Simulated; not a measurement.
# Ag₂S: crystal structure

Ag₂S, orthorhombic, space group Cmcm (No. 63); a = 4.642 Å, b = 6.771 Å and c = 6.969 Å. This is the relaxed structure, by LDA.

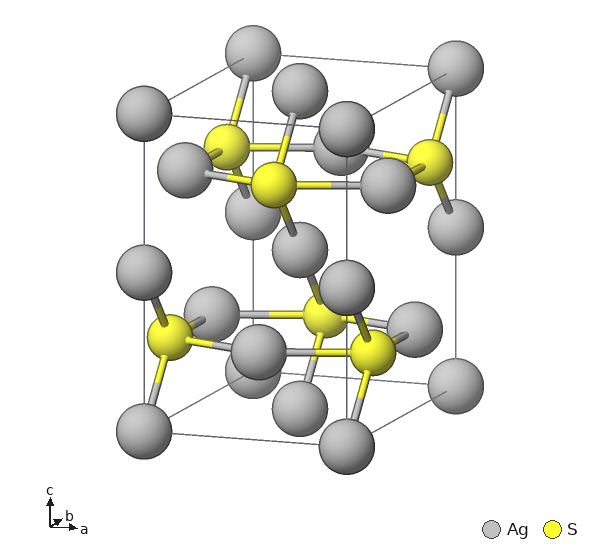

An atom on a face belongs half to this cell, one on an edge a quarter and one at a corner an eighth, since the neighbouring cells share it. That gives:

```
element        place  drawn  share of each  atoms
     Ag  at a corner      8            1/8      1
     Ag   on an edge      4            1/4      1
     Ag    on a face      6            1/2      3
     Ag       inside      3              1      3
      S    on a face      4            1/2      2
      S       inside      2              1      2
```

So the cell holds 8 Ag and 4 S, which is four formula units of Ag₂S.

Its volume is 219.05 Å³ and the atoms in it weigh 991.19 u, so the density is 991.19 × 1.6605 / 219.05 = 7.51 g/cm³.

Whether Ag₂S takes this structure at room conditions isn't tested here.

Run time: 77 s on 1 thread of AMD EPYC 9R45 (Zen 5), shared host (cell relaxation, LDA, Ag2S, 6 atoms, k-mesh 7×7×4, cutoff 420 eV).
